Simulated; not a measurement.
Single-point calculation of ZrSi2

System: ZrSi2 (Cmcm, 6 atoms in the cell).
Method: DFT PBEsol, scalar-relativistic, plane waves, PAW, no spin polarisation.

The structure derives from an entry of the Crystallography Open Database.

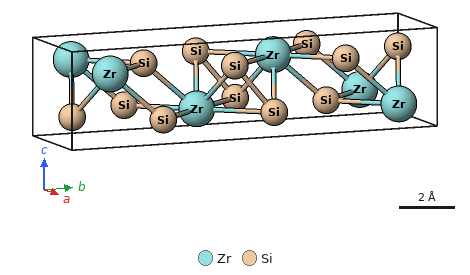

Figure 1. The input geometry (ball-and-stick view of the cell 2 times as large as that of the calculation, set on its symmetry axes, seen slightly off an axis). An atom can appear more than once, as a periodic image.

The input
```yaml
crystal:
  lattice:
    - [1.8371292758, -7.2829450158, 0.0]
    - [1.8371292758, 7.2829450158, 0.0]
    - [0.0, 0.0, 3.656765576]
  atoms:
    - { symbol: Zr, position: [0.8952826021, 0.1047173979, 0.75] }
    - { symbol: Zr, position: [0.1047173979, 0.8952826021, 0.25] }
    - { symbol: Si, position: [0.5539585034, 0.4460414966, 0.75] }
    - { symbol: Si, position: [0.4460414966, 0.5539585034, 0.25] }
    - { symbol: Si, position: [0.2502317899, 0.7497682101, 0.75] }
    - { symbol: Si, position: [0.7497682101, 0.2502317899, 0.25] }
basis:
  ecutwfc: 420
kpoints:
  mp_grid: { grid: [14, 14, 14] }
hamiltonian:
  xc: pbesol
scf:
  occupations: { method: gaussian, width: 0.15 }
output:
  forces: true
  stress: true
  eigenvalues: true
  write_density: true
  write_potential: true
  elf: true
  volumetric_format: npy
```

Machine: 1 thread of Intel Xeon @ 2.70GHz, 189 GiB of memory available, shared host.

Launch command:
```bash
dft run input.yaml --threads 1 --pin off --max-ram 2560MiB --backend cpu --events-out ev --progress --plain --runs-dir out
```

What the program printed
```
basis.fft_grid_basis auto: the FFT boxes are laid along the combinations [[1, 1, 0], [0, 1, 0], [0, 0, 1]] of the cell's own vectors, 3.674, 7.511 and 3.657 Å long. The dense box has 25×54×25 points. Along the cell's own vectors, as sized, it would have 54×54×25, 2.16 times as many. Of the 8 symmetry operations that the crystal satisfies within crystal.symmetry.tolerance (time reversal apart; of a slab, those that keep its plane) the dense box along the cell's own vectors carries 8, and the one as laid loses 4 of those. basis.fft_grid_basis: typed keeps the cell's own vectors: state it where this run's energies or levels are differenced outside the engine with another run's, or held beside a run that keeps those vectors. Those combinations have planes normal to reciprocal vector 3, as the cell's own vectors have. Each planar average written beside output.write_density, output.write_potential has a row for each plane of the box: 25. The volumetric files lie along those combinations, not along the cell's own vectors: a cube or XSF file states them, and fields.json those of NumPy files.
Engine: dft, x86_64-unknown-linux-gnu
Pseudopotentials: kind: paw
Pseudopotential: Zr, paw, valence charge 12, recommended cutoff 420 eV (normal), Zr.paw
Pseudopotential: Si, paw, valence charge 4, recommended cutoff 420 eV (normal), Si.paw
Functional definition: PBEsol
  exchange = pbesol_x
  correlation = pbesol_c
Crystal: 6 atoms, lattice volume = 97.853 Å³
Basis set: ecut = 420 eV, 1923 PW (Γ), FFT grids on a1+a2, a2, a3, exchange–correlation on 50×108×50 points (8 copies of the dense FFT grid, shifted against one another)
Bands: 26, of which v1, the nominal top of the filled ones, is band 20 counted from 1 (19 counted from 0)
Symmetry: 8 space group operations
Space group: Cmcm (ITA 63), of the structure as read, at distance tolerance 4.6e-5 Å
k-points: 456 of 2744
Non-local potential: Zr, projectors of the file, l = 0: 3, l = 1: 2, l = 2: 2, l = 3: 2
Non-local potential: Si, projectors of the file, l = 0: 2, l = 1: 2, l = 2: 2
PAW form: soft (Blöchl's): semilocal exchange-correlation on the pseudo side does not see the compensation charge
PAW frozen core: Zr, regenerated for the run's functional, and the local potential with it (the file was generated under x = pbe(κ = 0.804, μ = 0.2195149727645171), c = pbe(β = 0.06672455060314922))
PAW frozen core: Si, regenerated for the run's functional, and the local potential with it (the file was generated under x = pbe(κ = 0.804, μ = 0.2195149727645171), c = pbe(β = 0.06672455060314922))
PAW one-centre angular grid: Zr, 590 points (default); XC on 64 Gauss nodes
PAW one-centre angular grid: Si, 110 points (default); XC on 64 Gauss nodes
Initial density: superposition of atomic densities (neutral atoms: chi_scale 0, normalization atom), corrected by the library's trained network
Initial wavefunctions: pseudopotential atomic-orbital guess
Functional: x = pbesol(κ = 0.804, μ = 0.12345679012345678), c = pbesol(β = 0.046)
SCF iter   1: F=—  HF=-10747.818598 eV  |F-HF|=—  |Δ(HF+E_count)|=         —  Δρ=4.01e-3  dr2=3.38e-2  ethr=1.77e-3  ⟨swp⟩=5.9  Hψ=58854  notcnv=0
preconditioner: auto → Kerker (q_TF=auto, 2.350 Å⁻¹)  [metal: Δε(μ)=0.007 eV  Ē_g=6.698 eV  σ=0.150 eV  W_gap=0.03  n_scr=18 (ndim 8)  ℏωp=18.4 eV  f_vac=0.000  D(μ)=1.21/eV (n_scr^D=2)]
SCF iter   2: F=—  HF=-10747.814035 eV  |F-HF|=—  |Δ(HF+E_count)|=   4.56e-3  Δρ=2.06e-3  dr2=8.05e-3  ethr=8.45e-5  ⟨swp⟩=1.1  Hψ=15555  notcnv=0  defer=1
SCF iter   3: F=—  HF=-10747.812923 eV  |F-HF|=—  |Δ(HF+E_count)|=   1.11e-3  Δρ=4.16e-4  dr2=3.22e-4  ethr=2.01e-5  ⟨swp⟩=2.2  Hψ=14676  notcnv=0  defer=1
SCF iter   4: F=—  HF=-10747.812864 eV  |F-HF|=—  |Δ(HF+E_count)|=   5.88e-5  Δρ=7.66e-5  dr2=1.27e-5  ethr=8.05e-7  ⟨swp⟩=2.3  Hψ=17146  notcnv=0  defer=1
SCF iter   5: F=—  HF=-10747.812851 eV  |F-HF|=—  |Δ(HF+E_count)|=   1.33e-5  Δρ=2.00e-5  dr2=5.10e-7  ethr=3.18e-8  ⟨swp⟩=2.1  Hψ=17643  notcnv=0  defer=1
SCF iter   6: F=-10747.812851 eV  HF=-10747.812851 eV  |F-HF|=5.08e-9  |Δ(HF+E_count)|=   9.24e-8  Δρ=2.89e-6  dr2=1.12e-8  ethr=2.50e-10  ⟨swp⟩=12.1  Hψ=86689  notcnv=0
SCF 1 converged in 6 iterations: F = -10747.812851 eV  dr2 = 1.12e-8
  greatest PAW one-centre occupation: 0.996 electrons in one spin orbital (limit 2), on the Zr atom at site 1 (counted from 0), in its partial waves of l = 0
```

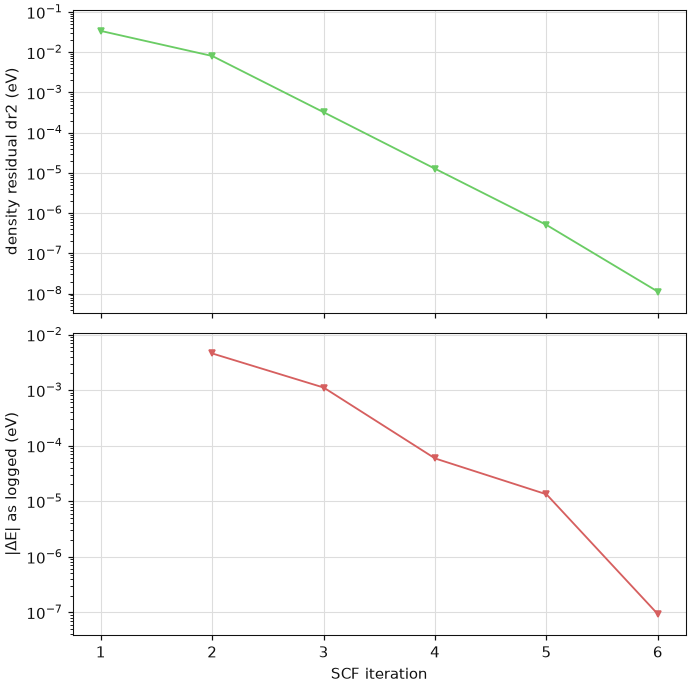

Figure 2. Convergence of the self-consistent field: density residual dr2 and size of the energy change against the SCF iteration. The residual falls at every step.

```
SCF converged after 6 iterations
Free energy (F): -10747.812851 eV
Harris-Foulkes:  -10747.812851 eV  (|F-HF|=5.08e-9)
Internal energy: -10747.798870 eV  (E = F + TS)
E sigma→0 (E₀):  -10747.805860 eV
Entropy (-TS):   -0.013981 eV (-2.330 meV/atom)
Fermi energy:    12.952263 eV
--- Per-component energies (eV) ---
  E_band       = -111.352663
  E_kinetic    = 839.461207
  E_local      = -1507.366139  (includes V_loc(G=0)·N_el)
  E_nonlocal   = 265.402777
  E_hartree    = 520.949069
  E_xc         = -547.227981
  E_vxc        = -578.045532  (∫ρ·V_xc dr)
  E_paw        = -7795.664853  (= ΣΔE_a)
  E_vpaw       = -172.700523  (= ΣTr[D̂ρ^β])
  E_aug_tail   = 0.000071  (compensation charges beyond the density's cutoff)
  E_ewald      = -2523.810704
  E_core_change = 0.457684  (= ΣΔE_core)
  E_smearing   = -0.013981  (= −TS)
  E_closure    = 0.000000  (closes the sum)
  Σ components = -10747.812851   (vs F -10747.812851, Δ=0.00e0)
--- Forces (eV/Å), atoms counted from 1 ---
  atom   1  Zr     0.00000000     0.00464537     0.00000000
  atom   2  Zr     0.00000000    -0.00464537     0.00000000
  atom   3  Si     0.00000000    -0.01273194     0.00000000
  atom   4  Si     0.00000000     0.01273194     0.00000000
  atom   5  Si     0.00000000     0.00649350     0.00000000
  atom   6  Si     0.00000000    -0.00649350     0.00000000
  max |Σ_I F_I| component: 0.00e0 eV/Å
--- Stress (GPa, compression-positive) ---
       -0.025732       0.000000       0.000000
        0.000000       0.001173       0.000000
        0.000000       0.000000      -0.001352
  P = ⅓ Tr σ = -0.0086 GPa (-0.086 kbar)
--- Band table (eV; the first three rows and the last of 456) ---
  k-point 0: bands = ["-35.6122", "-35.5968", "-13.9123", "-13.7513", "-13.7247", "-13.7184", "-13.7034", "-13.6570", "0.6744", "2.4879", "4.9782", "9.2506", "9.8572", "9.9868", "10.1271", "10.4700", "10.5499", "10.5553", "10.6190", "12.9595", "14.0386", "14.3113", "14.4165", "14.5557", "15.0702", "15.4129"]
  k-point 1: bands = ["-35.6115", "-35.5964", "-13.9094", "-13.7500", "-13.7291", "-13.7240", "-13.7032", "-13.6670", "0.7368", "2.5314", "5.0434", "8.8503", "9.3749", "10.0280", "10.1614", "10.4855", "10.5542", "10.6676", "10.9707", "13.2057", "13.6935", "14.1338", "14.2293", "14.5358", "15.4266", "15.5572"]
  k-point 2: bands = ["-35.6094", "-35.5955", "-13.9014", "-13.7566", "-13.7463", "-13.7223", "-13.7055", "-13.6943", "0.9226", "2.6617", "5.2302", "8.0496", "8.5404", "10.1282", "10.2582", "10.5147", "10.5465", "10.8342", "11.4565", "13.1136", "13.6428", "13.7263", "13.8343", "15.0727", "15.1087", "15.8293"]
  k-point 455: bands = ["-35.5937", "-35.5937", "-13.9136", "-13.9136", "-13.7545", "-13.7545", "-13.7183", "-13.7183", "3.7447", "3.7447", "4.1142", "4.1142", "9.1248", "9.1248", "9.9503", "9.9503", "10.6889", "10.6889", "12.0211", "12.0211", "13.0611", "13.0611", "15.2801", "15.2801", "16.0362", "16.0362"]
```

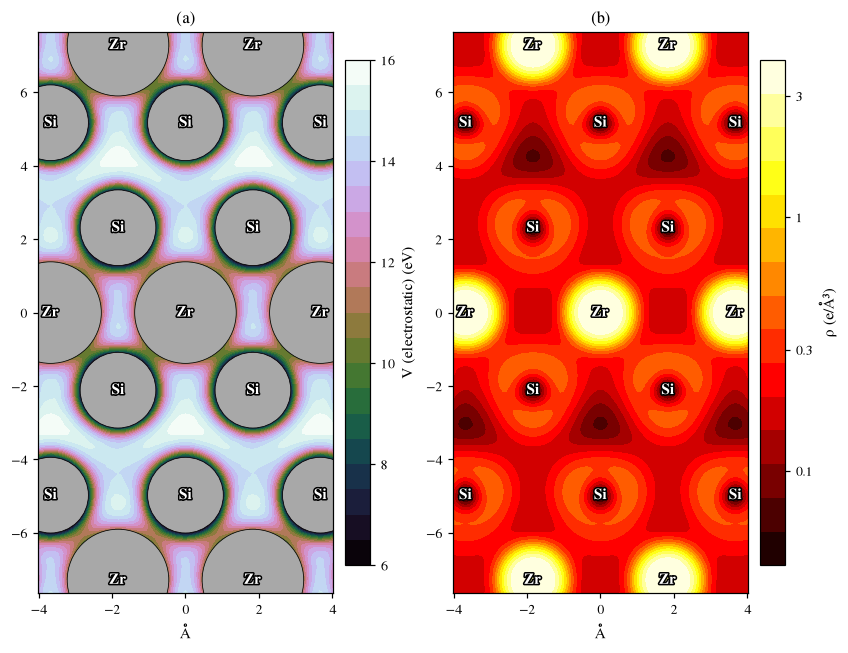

Figure 3. (a) electrostatic potential energy of an electron; (b) valence pseudo-density on the (001) plane of the conventional cell. Grey discs, where drawn, cover atomic cores. The section cuts through Zr and Si sites. Zr–Si (2.80 Å): the density is about 0.28 e/Å³ at the midpoint. Zr–Si (2.95 Å): ρ at the midpoint is about 0.22 e/Å³. Away from the nuclei the density in this plane falls to 0.07 e/Å³ at its lowest. Outside the cores the potential energy rises away from the atoms and is highest about 1.9 Å from the nearest atoms; outside the discs it spans about 10 eV, and its zero is arbitrary. The fields are those of the smooth PAW valence density.

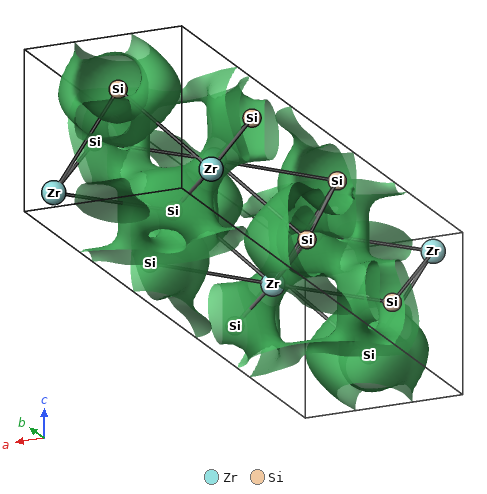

Figure 4. Isosurface of the electron localisation function at 0.65 (green), seen at an oblique angle. Only the valence region is drawn (cores and ρ < 0.01 e/Å³ removed). Sticks mark near contacts. The outline is the cell set on symmetry axes. The ELF exceeds this value in channels that run through the cell in one direction and sheets that run through the cell in two directions, counted in one cell of 12 atoms. Along the contacts the grid gives the following. Zr–Si (2.70 Å): the ELF is about 0.35 at the midpoint (a polar contact without a shared pair, in a metal).

Key numbers

- outcome: converged
- space group (tolerance 0.01 Å): Cmcm (63)
- electrons treated: 40
- free energy: −10747.8129 eV
- Fermi energy: 12.952 eV
- gap on the k-point mesh: none (metallic)
- pressure: −0.01 GPa
- largest force (length of the vector): 0.013 eV/Å
- wall time: 68 s
- peak memory: 1 GiB
